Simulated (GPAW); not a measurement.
## TaSe2 (R3m): the Se K absorption edge

Aim: the dependence of the Se K near-edge features of TaSe2 (R3m) on volume.

Program: GPAW 26.7.0. Level of theory: X-ray absorption from dipole matrix elements to empty bands, plane-wave PAW LDA, without spin-orbit coupling. Results are calculated unless marked as measured.

### 1. Set-up

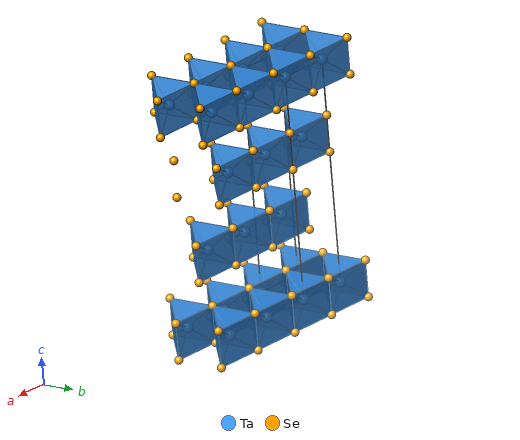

The starting structure, seen from a free direction (tantalum blue, selenium orange). 3×1×1 cells are drawn. This picture shows the conventional cell, with its axes. Bonds to atoms that aren't drawn are left out. Some periodic images of atoms are drawn too.

### 2. The field without a hole

A plain self-consistent run shows whether there is a gap, which decides the set-up of the core-hole run.

The input, scf.py:

```python
import numpy as np
from ase import Atoms
from ase.parallel import parprint, paropen
from gpaw import GPAW, PW, FermiDirac, Mixer, MixerDif, setup_paths
from gpaw.test import gen
setup_paths.insert(0, '.')
gen('Se', name='nch1s', xcname='LDA', corehole=(1, 0, 0), write_xml=True)
from gpaw.mpi import world
world.barrier()

atoms = Atoms('TaSe2',
    cell=[[1.73590406, 1.00222468, 6.73926787],
     [-1.73590406, 1.00222468, 6.73926787],
     [0, -2.00444936, 6.73926787]],
    scaled_positions=[[0.99993793, 0.99993793, 0.99993793],
     [0.58417106, 0.58417106, 0.58417106],
     [0.74889101, 0.74889101, 0.74889101]],
    pbc=True)
atoms.calc = calc = GPAW(legacy_gpaw=True, mode=PW(430), xc='LDA', setups={1: 'nch1s'},
    kpts={'size': (8, 8, 8), 'gamma': True}, occupations=FermiDirac(0.05),
    charge=0, mixer=Mixer(0.1, 5, 50), maxiter=150,
    convergence={'density': 0.0001}, txt='scf.txt')
energy = atoms.get_potential_energy() + calc.get_reference_energy()
ef = calc.get_fermi_level()
out = dict(energy=energy, fermi=ef, forces=atoms.get_forces().tolist())
parprint(f'all-electron energy {energy:.4f} eV, Fermi level {ef:.4f} eV')
ev = np.array([[calc.get_eigenvalues(k, s) for k in range(len(calc.get_ibz_k_points()))] for s in range(calc.get_number_of_spins())])
out['homo'], out['lumo'], out['counts'] = ev[ev < ef].max(), ev[ev > ef].min(), sorted(set((ev < ef).sum((0, 2)).tolist()))
out['filled'] = (ev[:, 0] < ef).sum(1).tolist()
import json
with paropen('out.json', 'w') as f:
    json.dump(out, f)
```

The run is started by

```bash
$ OMP_NUM_THREADS=1 mpirun -n 2 gpaw python scf.py
```

Numbers of over 12 decimals in the logs are rounded to 6 here.

The program printed:

```text
Input parameters:
  convergence: {density: 0.0001}
  kpts: {gamma: True,
         size: (8, 8, 8)}
  maxiter: 150
  mixer: {backend: pulay,
          beta: 0.1,
          method: separate,
          nmaxold: 5,
          weight: 50}
  mode: {ecut: 430.0,
         name: pw}
  occupations: {fixmagmom: False,
                name: fermi-dirac,
                width: 0.05}
  setups: {1: nch1s}

Initialize ...

[... PAW data sets ...]

Reference energy: -555956.666857  # eV

Spin-paired calculation

[... convergence settings ...]
Symmetries present (total): 2
  [... symmetry matrices ...]

512 k-points: 8 x 8 x 8 Monkhorst-Pack grid + [1/16,1/16,1/16]
150 k-points in the irreducible part of the Brillouin zone
       k-points in crystal coordinates                weights
   0:     0.00000000    0.00000000    0.00000000          1/512
   1:     0.00000000    0.00000000    0.12500000          2/512
   2:     0.00000000    0.00000000    0.25000000          2/512
   3:     0.00000000    0.00000000    0.37500000          2/512
   4:     0.00000000    0.00000000    0.50000000          1/512
   5:     0.12500000   -0.12500000    0.00000000          2/512
   6:     0.12500000   -0.12500000    0.12500000          4/512
   7:     0.12500000   -0.12500000    0.25000000          4/512
   8:     0.12500000   -0.12500000    0.37500000          4/512
   9:     0.12500000   -0.12500000    0.50000000          2/512
          ...
 149:     0.50000000    0.50000000    0.50000000          1/512

Wave functions: Plane wave expansion
  Cutoff energy: 430.000 eV
  Number of coefficients (min, max): 1407, 1437
  Pulay-stress correction: 0.000000 eV/Ang^3 (de/decut=0.000000)
  Using FFTW library
  Wavefunction extrapolation:
    Improved wavefunction reuse through dual PAW basis

Occupation numbers: Fermi-Dirac:
  width: 0.0500  # eV

Eigensolver
   Davidson(niter=2)

Densities:
  Coarse grid: 35*35*35 grid
  Fine grid: 70*70*70 grid
  Total Charge: 0.000000

Density mixing:
  Method: separate
  Backend: pulay
  Linear mixing parameter: 0.1
  old densities: 5
  Width of damping distribution: 1.1
  Damping of long wavelength oscillations: 50

[... Hamiltonian set-up ...]
Number of atoms: 3
Number of atomic orbitals: 21
Number of bands in calculation: 19
Number of valence electrons: 25
Bands to converge: occupied

... initialized

Initializing position-dependent things.

Density initialized from atomic densities
Creating initial wave functions:
  19 bands from LCAO basis set

       Ta

       Se

       Se

Atomic positions and initial magnetic moments

Positions:
   0 Ta     0.000000   -0.000000   20.216549    ( 0.0000,  0.0000,  0.0000)
   1 Se    -0.000000    0.000000   11.810656    ( 0.0000,  0.0000,  0.0000)
   2 Se     0.000000    0.000000   15.140931    ( 0.0000,  0.0000,  0.0000)

Unit cell:
           periodic     x           y           z      points  spacing
  1. axis:    yes    1.735904    1.002225    6.739268    35     0.0850
  2. axis:    yes   -1.735904    1.002225    6.739268    35     0.0850
  3. axis:    yes    0.000000   -2.004449    6.739268    35     0.0850

  Lengths:   7.031042   7.031042   7.031042
  Angles:   28.587280  28.587280  28.587280

Effective grid spacing dv^(1/3) = 0.1179

iter:   1   -21.976123
iter:   2   -21.865767   -1.49  -1.23
iter:   3   -21.697465   -1.74  -1.29
iter:   4   -21.663810   -2.32  -1.48
iter:   5   -21.696295   -2.12  -1.68
iter:   6   -21.659131   -2.62  -1.90
iter:   7   -21.658234   -3.63  -2.56
iter:   8   -21.658990c  -3.70  -2.81
iter:   9   -21.658450c  -4.65  -2.57
iter:  10   -21.658090c  -4.49  -2.83
iter:  11   -21.658066c  -5.31  -3.38
iter:  12   -21.658062c  -6.26  -3.46
iter:  13   -21.658057c  -6.26  -3.55
iter:  14   -21.658055c  -6.32  -3.68
iter:  15   -21.658055c  -7.18  -4.00
iter:  16   -21.658056c  -7.37  -4.15c
iter:  17   -21.658056c  -7.77c -4.68c

Converged after 17 iterations.

Dipole moment: (0.000000, 0.000000, 18.945184) |e|*Ang

Energy contributions relative to reference atoms: (reference = -555956.666857)

Kinetic:        +16.590882
Potential:      -18.338001
External:        +0.000000
XC:             -19.543181
Entropy (-ST):   -0.024702
Local:           -0.355405
SIC:             +0.000000
--------------------------
Free energy:    -21.670407
Extrapolated:   -21.658056

Showing only first 2 kpts
 Kpt  Band  Eigenvalues  Occupancy
  0    10      5.22339    2.00000
  0    11      5.70426    1.99968
  0    12      6.52044    0.00103
  0    13      9.26044    0.00000

  1    10      4.88937    2.00000
  1    11      5.77265    1.99876
  1    12      6.49549    0.00170
  1    13      8.77233    0.00000

Fermi level: 6.14194

No gap
No difference between direct/indirect transitions

Forces in eV/Ang:
  0 Ta    0.00000    0.00000   -0.00422
  1 Se    0.00000   -0.00000    0.37672
  2 Se    0.00000   -0.00000   -0.37263
Scalar-relativistic atomic LDA calculation for Se (Selenium, Z=34)
Core hole in 1s state (1s occupation: 2.0)
600 radial gridpoints.
|------------------------------------------------|
|------------------------------------------------|
[... the atom generator's iteration count ...]

Energy contributions:
-------------------------
Kinetic:    +2473.673807
XC:           -84.568572
Potential:  -4815.191637
-------------------------
Total:      -2426.086403

state      eigenvalue         ekin         rmax
-----------------------------------------------
1s^2.0 :  -458.454063   585.610500        0.029
2s^2.0 :   -58.944272   113.958427        0.165
2p^6.0 :   -51.926385   111.024402        0.132
3s^2.0 :    -7.811225    26.858720        0.503
3p^6.0 :    -5.612216    24.321149        0.500
3d^10.0:    -1.962010    19.216000        0.451
4s^2.0 :    -0.642093     3.714776        1.502
4p^4.0 :    -0.244602     2.288913        1.798
-----------------------------------------------
(units: Bohr and Hartree)

Generating PAW setup
Kinetic energy of the core from tauc = 2487.595922
Cutoffs:
rc(s)=1.600
rc(p)=1.900
rc(d)=1.600
rc(vbar)=1.440
rc(comp)=1.600
rc(nct)=1.900

Kinetic energy of the core states: 2457.088603
Charge: 0.0
Core electrons: 28.0
Valence electrons: 6.0
Pseudo-core charge: 1.089569
Shape function alpha=3.906
Pseudo-electron charge 7.390631
state    eigenvalue         norm
--------------------------------
4s(2) :    -0.642093     1.095786
*s    :     0.357907
4p(4) :    -0.244602     1.027373
*p    :     0.755398
*d    :     0.000000
--------------------------------

Diagonalizing with gridspacing h=0.050

state   all-electron     PAW
-------------------------------
4s:      -0.642093    -0.642657
4p:      -0.244602    -0.244988
*d:                    0.040490
*f:                    0.073581
-------------------------------
all-electron energy -555978.3249 eV, Fermi level 6.1419 eV
```

The job ended after 2.8 min (2 MPI ranks of Arm Neoverse V1, shared host; peak memory 0.27 GiB; 5.6 min of CPU time).

The mesh shows no gap, so the system is treated as a metal and the core electron is put at the Fermi level (neutral cell).

### 3. Reference energy of the supercell

The photon energy needs a difference of total energies, so the cell and mesh of the coming hole run are first run without a hole.

scf.py: that of step 2 with these lines changed.

```diff
@@ -10,12 +10,18 @@
 
-atoms = Atoms('TaSe2',
-    cell=[[1.73590406, 1.00222468, 6.73926787],
-     [-1.73590406, 1.00222468, 6.73926787],
-     [0, -2.00444936, 6.73926787]],
-    scaled_positions=[[0.99993793, 0.99993793, 0.99993793],
-     [0.58417106, 0.58417106, 0.58417106],
-     [0.74889101, 0.74889101, 0.74889101]],
+atoms = Atoms('Ta3Se6',
+    cell=[[0, 6.01334807, 0],
+     [5.20771219, 3.00667403, 0],
+     [-1.73590406, -1.00222468, -6.73926787]],
+    scaled_positions=[[0, 0.00006207, 0.00018621],
+     [0.33333333, 0.3333954, 0.00018621],
+     [0.66666667, 0.66672874, 0.00018621],
+     [0, 0.41582894, 0.24748682],
+     [0.33333333, 0.74916227, 0.24748682],
+     [0.66666667, 0.08249561, 0.24748682],
+     [0, 0.25110899, 0.75332697],
+     [0.33333333, 0.58444232, 0.75332697],
+     [0.66666667, 0.91777566, 0.75332697]],
     pbc=True)
-atoms.calc = calc = GPAW(legacy_gpaw=True, mode=PW(430), xc='LDA', setups={1: 'nch1s'},
-    kpts={'size': (8, 8, 8), 'gamma': True}, occupations=FermiDirac(0.05),
+atoms.calc = calc = GPAW(legacy_gpaw=True, mode=PW(430), xc='LDA', setups={3: 'nch1s'},
+    kpts={'size': (3, 3, 3), 'gamma': True}, occupations=FermiDirac(0.1),
     charge=0, mixer=Mixer(0.1, 5, 50), maxiter=150,
```

The program printed:

```text
Input parameters:
  convergence: {density: 0.0001}
  kpts: {gamma: True,
         size: (3, 3, 3)}
  maxiter: 150
  mixer: {backend: pulay,
          beta: 0.1,
          method: separate,
          nmaxold: 5,
          weight: 50}
  mode: {ecut: 430.0,
         name: pw}
  occupations: {fixmagmom: False,
                name: fermi-dirac,
                width: 0.1}
  setups: {3: nch1s}

Initialize ...

[...]
4s(2) :    -0.642093     1.095786
*s    :     0.357907
4p(4) :    -0.244602     1.027373
*p    :     0.755398
*d    :     0.000000
--------------------------------

Diagonalizing with gridspacing h=0.050

state   all-electron     PAW
-------------------------------
4s:      -0.642093    -0.642657
4p:      -0.244602    -0.244988
*d:                    0.040490
*f:                    0.073581
-------------------------------
all-electron energy -1667935.0123 eV, Fermi level 6.1846 eV
[key lines of the parts left out:]
Converged after 17 iterations.
Dipole moment: (0.050880, 0.029377, 0.148778) |e|*Ang
Free energy:    -65.126696
Fermi level: 6.18464
```

The job ended after 46 s (2 MPI ranks; peak memory 0.27 GiB; 91 s of CPU time).

Reference energy: -1667935.012 eV with the cores included.

[end of part 1 of 3]

[Banner, clock and machine lines of the logs are left out without a mark of their own.]

[Logs are printed without paths, hosts, clocks, repeated set-up lines and the standing remarks that a program may print on its own settings, such as how far it seeks lower states.]

[Hosts, paths, dates, database ids (printed as entryN), source tags and the programs' standing remarks are cut or masked in the printed files.]

[Lists of maxima count a maximum above −3 eV only where it reaches 4 % of the highest in the window and stands out from its surroundings by 2 % of it (1.5 % where it reaches 55 %); shoulders and weaker maxima are passed over, and of the rest the first, up to two pre-edge ones and the few strongest are named.]
